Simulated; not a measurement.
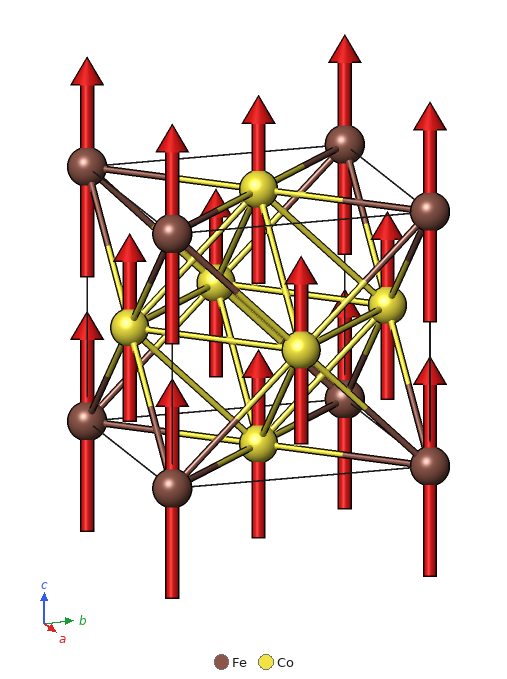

Ball-and-stick representation of a periodic structure, projected slightly off an axis. The simulation cell is drawn as a box. Arrows are the site magnetic moments above 0.25 μB; longer means larger, and red and blue are up and down (without spin-orbit coupling the axis itself is arbitrary).

This is the state reached for FeCo3. The numbers come from an electronic-structure code, DFT PBEsol, scalar-relativistic, plane waves, PAW, using E_cut = 420 eV, 14×14×14 k-points, Gaussian smearing of 0.15 eV, collinear spins.

**Characterise the magnetic order.**

Ferromagnetic (within this cell). Site moments: 1 Fe +2.6 μB and 3 Co +1.7 μB. The net spin moment of the whole cell is 7.4 μB.

The structure comes from a structure listed in the Materials Project. The cell was then strained or its atoms displaced on purpose. A calculation with the program used it as input.

At this level of theory the cell isn't at rest (stretched, at -12 GPa), so its distances can differ from those at equilibrium, the more so the softer the solid, and its magnetic state may change on relaxation.

Time and hardware: the PBEsol single point behind this (4 atoms in its input) took 2.5 min of wall time on one thread of Arm Neoverse V1, with a peak memory of 1 GiB. Command: `dft run input.yaml --threads 1 --pin off --max-ram 2560MiB --backend cpu --events-out ev --progress --plain --runs-dir out`. The host was shared with other jobs. The program was a development build.
